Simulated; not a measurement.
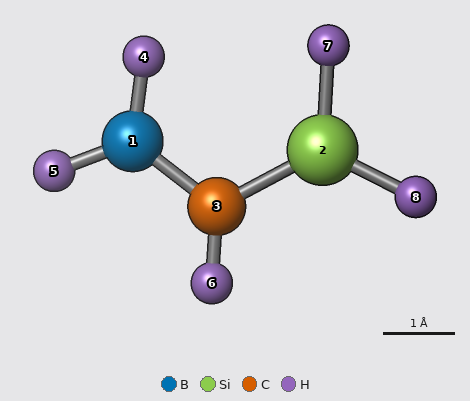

The structure (ball-and-stick view, seen at a tilt; atoms are numbered from 1 in the order of the input).

**CH5BSi: single-point calculation**

CH5BSi, computed with RKS B3LYP-D4/def2-TZVPP.

The geometry comes from this level: PBE0-D4/def2-TZVP.

Log:
```
Functional definition: B3LYP
  name "B3LYP"
  cite "Stephens, Devlin, Chabalowski & Frisch, J. Phys. Chem. 98, 11623 (1994) doi:10.1021/j100096a001"
  cite "Becke, Phys. Rev. A 38, 3098 (1988) doi:10.1103/PhysRevA.38.3098"
  cite "Lee, Yang & Parr, Phys. Rev. B 37, 785 (1988) doi:10.1103/PhysRevB.37.785"
  cite "Vosko, Wilk & Nusair, Can. J. Phys. 58, 1200 (1980) doi:10.1139/p80-159"
  parameter a0 = 0.2
  parameter ax = 0.72
  parameter ac = 0.81
  exchange = (1 - a0 - ax)*slater_x + ax*b88_x + a0*exact_x
  correlation = (1 - ac)*vwn_rpa_c + ac*lyp_c
935 factors; their error is unknown
mean field evaluation 1: about -9661.9655 eV, gradient 6.3e1 eV
mean field evaluation 2: about -9629.3576 eV, gradient 1.1e2 eV
mean field evaluation 4: about -9672.2725 eV, gradient 6.5e0 eV
mean field evaluation 8: about -9672.4079 eV, gradient 1.8e-1 eV
mean field evaluation 16: about -9672.4124 eV, gradient 4.9e-5 eV
mean field -9672.41239878 eV, -355.4545994584 hartree, gradient 4.9e-5 eV, S^2 0.000000; 0 other end points of the search recorded, 0 dependent functions left out
reference -9672.41265763 eV, -355.4546089711 hartree; 15, 15 occupied and 159, 159 virtual orbitals, 935 factors
Total energy: -9672.64326243 eV, -355.4630835411 hartree
```

This output came from the following input.

Input:
```yaml
crystal:
  periodic: [false, false, false]
  atoms:
    - {symbol: B, position_ang: [-0.595634, 0.929565, -0.790614]}
    - {symbol: Si, position_ang: [0.369893, -1.237466, 0.536498]}
    - {symbol: C, position_ang: [0.299411, 0.462993, 0.332701]}
    - {symbol: H, position_ang: [-1.186772, 0.120040, -1.455982]}
    - {symbol: H, position_ang: [-0.740919, 2.091964, -1.047207]}
    - {symbol: H, position_ang: [0.860792, 1.138370, 0.970762]}
    - {symbol: H, position_ang: [-0.398210, -2.146715, -0.337522]}
    - {symbol: H, position_ang: [1.168367, -1.957330, 1.560667]}
basis:
  gaussian: {orbitals: def2-TZVPP}
hamiltonian: {xc: {name: B3LYP}, dispersion: d4}
```

Launched with:
```bash
dft run in.yaml --threads 2 --pin off --events-out ev --progress --plain --max-ram 4352MiB
```

Results in brief:

```tsv
quantity	value
outcome	converged
total energy	−9672.6433 eV
mean-field energy	−9672.4127 eV
dispersion energy	−0.2306 eV
SCF solution under orbital rotations	stable
hardware	2 threads of Arm Neoverse V1, 23 GiB of memory available, shared host
wall time	2.3 s (CPU time 4.4 s)
peak memory	0.31 GiB
```
